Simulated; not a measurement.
# The valence band of Ce as photoemission sees it, part 3 of 5

Wanted: projected DOS of Ce, weighted into photoemission and X-ray emission spectra, at several levels of theory.

DFT, PBE, plane-wave PAW, default files, scalar-relativistic (the session's first sound run).

So far. Step 2 (Self-consistent run, DOS and bands): At this lattice the functional leaves a pressure of -4.9 GPa, which narrows the bands against the functional's own equilibrium. At the Fermi level the DOS is 4.53 states/eV a cell, and on the broadened curves Ce 4f holds 66 % of the total there. Step 3 (With spin–orbit coupling): Of the bands kept, 3 cross the Fermi level on this path (spinor bands, one electron each).

In doubt: a part-filled 4f shell, where there is one, can sit in one of many states, so energies may not be the lowest and differences between runs may mislead.

**5. With RPBE**

This step: DFT, RPBE, plane-wave PAW, default files, scalar-relativistic.

The run is repeated with RPBE on the same cell, to see how much the levels hang on the functional.

Contents of input.yaml:

```yaml
crystal:
  lattice:
    - [0.0, 2.5806, 2.5806]
    - [2.5806, 0.0, 2.5806]
    - [2.5806, 2.5806, 0.0]
  atoms:
    - { symbol: Ce, position: [0.0, 0.0, 0.0], spin: 1.0 }
magnetization:
  spin_polarized: true
kpoints:
  mp_grid: { grid: [14, 14, 14] }
  band_path:
    path:
      - [[0.0, 0.0, 0.0], [0.5, 0.0, 0.5], [0.625, 0.25, 0.625]]
      - [[0.375, 0.375, 0.75], [0.0, 0.0, 0.0], [0.5, 0.5, 0.5], [0.5, 0.25, 0.75], [0.5, 0.0, 0.5]]
    npoints: 15
scf:
  occupations: { method: fermi_dirac, width: 0.05 }
  n_extra_bands: 8
hamiltonian:
  xc: rpbe
  pseudopotentials: { kind: paw }
output:
  forces: true
  stress: true
  dos:
    projected: true
    de: 0.05
    e_range: [-28, 12]
    nscf_kmesh: { grid: [24, 24, 24] }
  fatbands: true
```

On the command line:

```
$ dft run input.yaml --threads 2 --pin off --max-ram 4096MiB --backend cpu --events-out ev --progress --plain --runs-dir out
```

Numbers of over 12 decimals in the logs are rounded to 6 here.

Output:

```text
[...]
Crystal: 1 atoms, lattice volume = 34.371 Å³
Basis set: ecut = 420 eV, 645 PW (Γ), exchange–correlation on 50×50×50 points (8 copies of the dense FFT grid, shifted against one another)
Bands: 14, of which v1, the nominal top of the filled ones, is band 6 counted from 1 (5 counted from 0)
Symmetry: 48 space group operations
[...]
k-points: 104 of 2744
[...]
Starting moments: Σ|m| = 1 μB on 1 of 1 site
[...]
SCF iter   1: F=—  HF=-6586.270576 eV  |F-HF|=—  |Δ(HF+E_count)|=         —  Δρ=9.71e-2 (↑9.71e-2 ↓8.37e-2)  dr2=5.13e0  dr2_m=3.98e-1  M=0.259 μB ∫|m|=0.259 μB  β_m=0.30  ethr=3.10e-3  ⟨swp⟩=5.6  Hψ=14709  notcnv=0
[...]
SCF iter  18: F=-6585.221054 eV  HF=-6585.221054 eV  |F-HF|=3.93e-9  |Δ(HF+E_count)|=   1.58e-7  Δρ=4.24e-6 (↑1.72e-6 ↓4.24e-6)  dr2=8.67e-9  dr2_m=1.18e-9  M=0.897 μB ∫|m|=0.897 μB  ethr=8.70e-11  ⟨swp⟩=2.8  Hψ=11505  notcnv=0
SCF 1 converged in 18 iterations: F = -6585.221054 eV  dr2 = 8.67e-9
[...]
SCF converged after 18 iterations
Magnetization: 0.8973 μB (6.4487 up, 5.5513 down)
Absolute magnetization: 0.8973 μB (∫|ρ↑−ρ↓|, with the PAW one-centre terms)
[...]
Per-site moments (μB) at R_I (Å): [(0.785994, 1.505427)]
Free energy (F): -6585.221054 eV
[...]
Internal energy: -6585.180840 eV  (E = F + TS)
E sigma→0 (E₀):  -6585.200947 eV
Entropy (-TS):   -0.040215 eV (-40.215 meV/atom)
Fermi energy:    12.325169 eV
[...]
--- Stress (GPa, compression-positive) ---
       -3.205752      -0.000000       0.000000
        0.000000      -3.205752      -0.000000
       -0.000000       0.000000      -3.205752
  P = ⅓ Tr σ = -3.2058 GPa (-32.058 kbar)
--- Band table (eV; the first three rows and the last of 208) ---
  k-point 0 ↑: bands = [... 2 lower, -4.5399, -4.5399, 8.9022, 12.0103, 12.4226, 12.4226, 12.4226, 13.0234, ... 4 higher]
  k-point 1 ↑: bands = [... 2 lower, -4.5491, -4.5491, 9.0630, 11.9858, 12.4118, 12.4296, 12.4296, 12.9636, ... 4 higher]
  k-point 2 ↑: bands = [... 2 lower, -4.5748, -4.5748, 9.4966, 11.9330, 12.3805, 12.4505, 12.4505, 12.8564, ... 4 higher]
  k-point 103 ↓: bands = [... 2 lower, -5.0891, -4.7817, 11.4997, 12.3621, 12.7685, 12.7894, 13.0392, 13.0538, ... 4 higher]
```

It took 11 s on 2 threads of Arm Neoverse V2, shared host; peak memory 0.42 GiB.

This step gave:

* free energy: -6585.2211 eV
* energy at zero smearing: -6585.2009 eV
* smearing term TS: 0.04021 eV
* Fermi energy: 12.33 eV
* magnetization: 0.8973 μB
* absolute magnetization: 0.8973 μB
* site moments: 0.7860 μB
* symmetry operations: 48
* pressure: -3.206 GPa
* share of occupied states in no projected shell: 0.0014 of the occupied states in the window
* DOS at the Fermi level: 4.471 states/eV/cell

The electronic bands at the labelled points (eV, zero at the Fermi level; # counts the bands kept):

```tsv
point	up #2	up #3	up #4	up #5	down #1	down #2	down #3	down #4
Γ	-0.31	0.10	0.10	0.10	-3.14	0.33	0.64	0.64
X	-1.52	0.23	0.32	0.33	-1.91	-1.24	0.63	0.66
U	-0.44	0.15	0.25	0.31	-1.23	-0.17	0.57	0.61
jump to K	-0.44	0.15	0.25	0.31	-1.23	-0.17	0.57	0.61
Γ	-0.31	0.10	0.10	0.10	-3.14	0.33	0.64	0.64
L	-0.19	0.22	0.25	0.25	-1.58	0.34	0.59	0.59
W	-0.08	-0.08	0.12	0.33	-0.73	0.30	0.30	0.42
X	-1.52	0.23	0.32	0.33	-1.91	-1.24	0.63	0.66
```

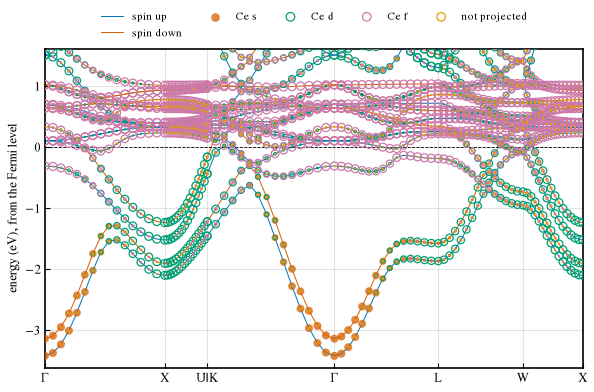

Electronic bands along the path; the two colours are the two spins; dots are coloured as in the legend, and their area grows with the weight.

The DOS has structure finer than the step of the table below, so its rows give means over 2 eV, whole bins alone (the curve runs from -19.8 to 0.625 eV). Peaks (eV: height): total -17.1: 6.69, 0.3: 18.8; Ce 4f 0.3: 17.9; Ce 5d -1.0: 1.71, -0.4: 1.46, -0.1: 1.41, 0.4: 1.02; Ce 6s -17.7: 0.0815, -1.3: 0.405, -0.1: 0.152; Ce 6p* -0.4: 0.0595, 0.0: 0.0731.

* holds the states left over by the projection beside any projected weight of its own. DOS against E, zero at the Fermi level; means over each step; values in states/eV/cell:

```tsv
E (eV)	total	Ce 4f	Ce 5d	Ce 6s	Ce 6p*	Ce 5p
-18	2.23	0.00118	0.0418	0.0248	0	2.16
-16	0.768	3.2e-4	0.00513	9.0e-4	0	0.762
-14	0	0	0	0	0	0
-12	0	0	0	0	0	0
-10	0	0	0	0	0	0
-8	0	0	0	0	0	0
-6	0	0	0	0	0	0
-4	0.00494	0	1.6e-5	0.00487	6.2e-5	0
-2	0.710	0.0306	0.457	0.208	0.0142	0
```

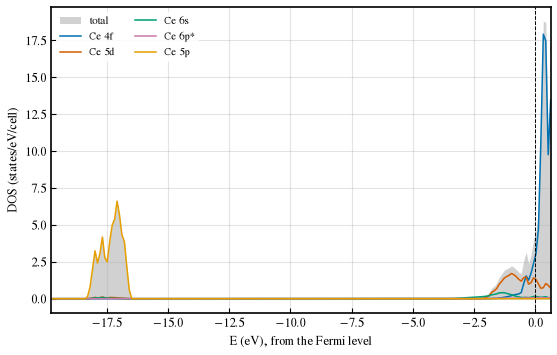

DOS against E.

Simulated valence spectra by photon energy, shown to 13 eV, since a deeper line would dwarf them at some energies; the 100 % can be that line's tail at the edge; this run's widths, added to any smearing of the DOS itself: Gaussian 0.35 eV, Lorentzian 0.05 eV plus 0.05 an eV of depth. The intensity by binding energy, zero at the Fermi level; values in % of the maximum within 13 eV:

```tsv
binding energy (eV)	21.2 eV	150 eV	1486.7 eV	8047.8 eV
0	48.9	72.8	68.2	47.1
2	12.5	0.990	8.72	28.6
4	0.278	0.0886	0.652	3.18
6	0.0946	0.0505	0.685	3.84
8	0.0477	0.0481	0.944	5.54
10	0.0287	0.0630	1.50	8.94
12	-	0.108	2.82	17.0
```

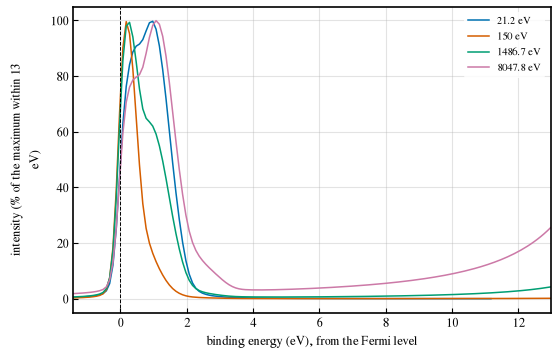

Intensity, plotted against binding energy.

Spectra as before, but with a recipe of its own (widths, and in some runs the light), which changes peak heights and what is resolved: Gaussian 0.35 eV, Lorentzian 0.05 eV plus 0.05 times the binding energy, linear light, analyser at 10°, Fermi edge at 300 K; some photon energies differ too.

The two runs compared:

```tsv
quantity	this run	base run	difference
DOS at the Fermi level (states/eV/cell)	4.4705	4.5272	-0.0567
```

**6. With LDA**

This step: DFT, LDA, plane-wave PAW, default files, scalar-relativistic.

The run is repeated with LDA on the same cell, to see how much the levels hang on the functional.

input.yaml, as its differences from that of step 5:

```diff
@@ -20,3 +20,3 @@
 hamiltonian:
-  xc: rpbe
+  xc: lda
   pseudopotentials: { kind: paw }
```

Output:

```text
[...]
Crystal: 1 atoms, lattice volume = 34.371 Å³
Basis set: ecut = 420 eV, 645 PW (Γ)
Bands: 14, of which v1, the nominal top of the filled ones, is band 6 counted from 1 (5 counted from 0)
Symmetry: 48 space group operations
[...]
k-points: 104 of 2744
[...]
Starting moments: Σ|m| = 1 μB on 1 of 1 site
[...]
SCF iter   1: F=—  HF=-6398.364917 eV  |F-HF|=—  |Δ(HF+E_count)|=         —  Δρ=9.63e-2 (↑9.63e-2 ↓8.08e-2)  dr2=4.70e0  dr2_m=4.42e-1  M=0.177 μB ∫|m|=0.177 μB  β_m=0.30  ethr=3.10e-3  ⟨swp⟩=5.6  Hψ=14724  notcnv=0
[...]
SCF iter  27: F=-6397.182557 eV  HF=-6397.182557 eV  |F-HF|=3.37e-11  |Δ(HF+E_count)|=  6.38e-10  Δρ=2.56e-7 (↑8.10e-8 ↓2.56e-7)  dr2=3.75e-11  dr2_m=2.47e-12  M=0.533 μB ∫|m|=0.533 μB  ethr=2.01e-11  ⟨swp⟩=1.3  Hψ=7254  notcnv=0
SCF 1 converged in 27 iterations: F = -6397.182557 eV  dr2 = 3.75e-11
[...]
SCF converged after 27 iterations
Magnetization: 0.5332 μB (6.2666 up, 5.7334 down)
Absolute magnetization: 0.5332 μB (∫|ρ↑−ρ↓|, with the PAW one-centre terms)
[...]
Per-site moments (μB) at R_I (Å): [(0.483149, 1.505427)]
Free energy (F): -6397.182557 eV
[...]
Internal energy: -6397.137865 eV  (E = F + TS)
E sigma→0 (E₀):  -6397.160211 eV
Entropy (-TS):   -0.044692 eV (-44.692 meV/atom)
Fermi energy:    11.925607 eV
[...]
--- Stress (GPa, compression-positive) ---
       -9.355218      -0.000000       0.000000
       -0.000000      -9.355218      -0.000000
       -0.000000      -0.000000      -9.355218
  P = ⅓ Tr σ = -9.3552 GPa (-93.552 kbar)
--- Band table (eV; the first three rows and the last of 208) ---
  k-point 0 ↑: bands = [... 2 lower, -4.7891, -4.7891, 8.5884, 11.7840, 12.0965, 12.0965, 12.0965, 12.5514, ... 4 higher]
  k-point 1 ↑: bands = [... 2 lower, -4.7985, -4.7985, 8.7506, 11.7573, 12.0860, 12.1033, 12.1033, 12.4974, ... 4 higher]
  k-point 2 ↑: bands = [... 2 lower, -4.8247, -4.8247, 9.1874, 11.6998, 12.0556, 12.1235, 12.1235, 12.3956, ... 4 higher]
  k-point 103 ↓: bands = [... 2 lower, -5.4724, -5.1604, 11.1029, 11.8854, 12.2424, 12.2632, 12.5017, 12.5039, ... 4 higher]
```

It took 12 s on 2 threads; peak memory 0.41 GiB; 23 s of CPU time.

This step gave:

* free energy: -6397.1826 eV
* energy at zero smearing: -6397.1602 eV
* smearing term TS: 0.04469 eV
* Fermi energy: 11.93 eV
* magnetization: 0.5332 μB
* absolute magnetization: 0.5332 μB
* site moments: 0.4831 μB
* pressure: -9.355 GPa
* share of occupied states in no projected shell: 0.0013 of the occupied states in the window
* DOS at the Fermi level: 4.905 states/eV/cell

Electronic bands along the path, in eV, zero at the Fermi level; # counts the bands kept:

```tsv
point	up #2	up #3	up #4	up #5	down #1	down #2	down #3	down #4
Γ	-0.14	0.17	0.17	0.17	-3.23	0.14	0.46	0.46
X	-1.41	0.25	0.28	0.28	-1.92	-1.29	0.49	0.53
U	-0.33	0.22	0.24	0.24	-1.25	-0.20	0.45	0.48
jump to K	-0.33	0.22	0.24	0.24	-1.25	-0.20	0.45	0.48
Γ	-0.14	0.17	0.17	0.17	-3.23	0.14	0.46	0.46
L	-0.10	0.21	0.21	0.37	-1.66	0.18	0.46	0.46
W	-0.02	-0.02	0.06	0.32	-0.73	0.20	0.20	0.29
X	-1.41	0.25	0.28	0.28	-1.92	-1.29	0.49	0.53
```

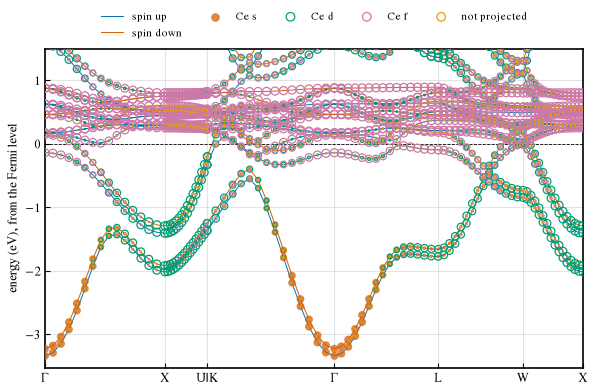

Electronic bands along the path; the two colours are the two spins; dots are coloured as in the legend, and their area grows with the weight.

The DOS has structure finer than the step of the table below, so its rows give means over 1 eV, whole bins alone (the curve runs from -19.6 to 0.675 eV). Peaks (eV: height): total -16.9: 7.40, 0.6: 24.0; Ce 4f 0.6: 22.5; Ce 5d -1.0: 1.70, -0.1: 1.58, 0.4: 0.913, 0.6: 1.19; Ce 6s -17.6: 0.0857, -1.3: 0.413, 0.4: 0.182, 0.6: 0.162; Ce 6p* -0.1: 0.0737, 0.4: 0.0943, 0.6: 0.110.

* holds the states left over by the projection beside any projected weight of its own. The DOS by E, zero at the Fermi level; means over each step; values in states/eV/cell:

```tsv
E (eV)	total	Ce 4f	Ce 5d	Ce 6s	Ce 6p*	Ce 5p
-19	0	0	0	0	0	0
-18	1.79	9.1e-4	0.0435	0.0334	0	1.71
-17	4.20	0.00216	0.0517	0.0187	0	4.13
-16	0.0102	0	7.5e-6	1.7e-6	0	0.0102
-15	0	0	0	0	0	0
-14	0	0	0	0	0	0
-13	0	0	0	0	0	0
-12	0	0	0	0	0	0
-11	0	0	0	0	0	0
-10	0	0	0	0	0	0
-9	0	0	0	0	0	0
-8	0	0	0	0	0	0
-7	0	0	0	0	0	0
-6	0	0	0	0	0	0
-5	0	0	0	0	0	0
-4	0	0	0	0	0	0
-3	0.0469	0	6.4e-4	0.0452	0.00105	0
-2	0.410	0.00553	0.203	0.191	0.00962	0
-1	1.89	0.194	1.39	0.271	0.0343	0
0	8.47	7.20	1.09	0.111	0.0615	0
```

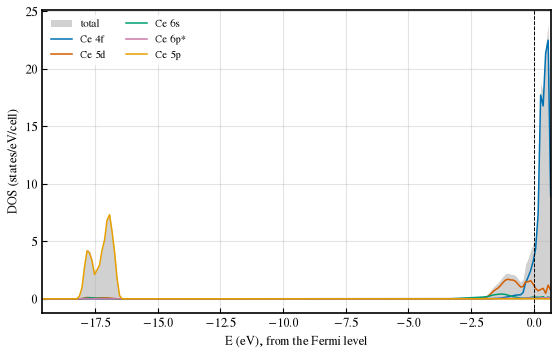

DOS, plotted against E.

Simulated valence spectra by photon energy, shown to 13 eV, since a deeper line would dwarf them at some energies; the 100 % can be that line's tail at the edge; this run's widths, added to any smearing of the DOS itself: Gaussian 0.6 eV, Lorentzian 0.1 eV. The intensity by binding energy, zero at the Fermi level; values in % of the maximum within 13 eV:

```tsv
binding energy (eV)	21.2 eV	40.8 eV	1486.7 eV	9251.7 eV
0	52.5	77.5	77.1	50.4
2	14.1	7.95	9.50	27.9
4	0.285	0.239	0.281	0.720
6	0.101	0.112	0.150	0.538
8	0.0517	0.0890	0.141	0.678
10	0.0314	0.103	0.186	1.05
12	-	0.166	0.325	1.98
```

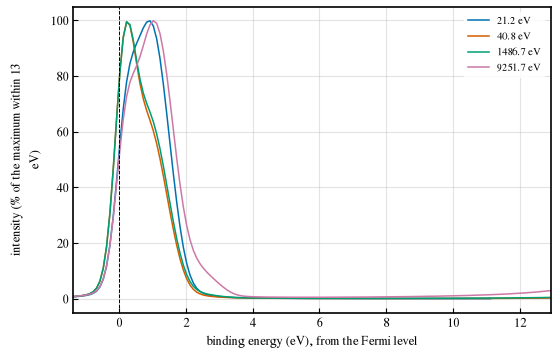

Intensity against binding energy.

Spectra as before, but with a recipe of its own (widths, and in some runs the light), which changes peak heights and what is resolved: Gaussian 0.6 eV, Lorentzian 0.1 eV plus 0 times the binding energy, unpolarised light, analyser at 60°, Fermi edge at 77 K; some photon energies differ too.

The two runs compared:

```tsv
quantity	this run	base run	difference
DOS at the Fermi level (states/eV/cell)	4.9053	4.5272	0.378
```

(Continued in part 4 of 5.)

[Logs are printed without paths, hosts, clocks, repeated set-up lines and the standing remarks that a program may print on its own settings, such as how far it seeks lower states.]

[Hosts, paths, dates, database ids (printed as entryN), source tags and the programs' standing remarks are cut or masked in the printed files.]

[Maps of the electrostatic potential energy from the program leave out the sawtooth potential of an applied field or a dipole correction, so their vacuum need not be flat; work functions include it.]

[Peak lists hold at most the 14 tallest peaks of each spectrum; further lines can be left out.]
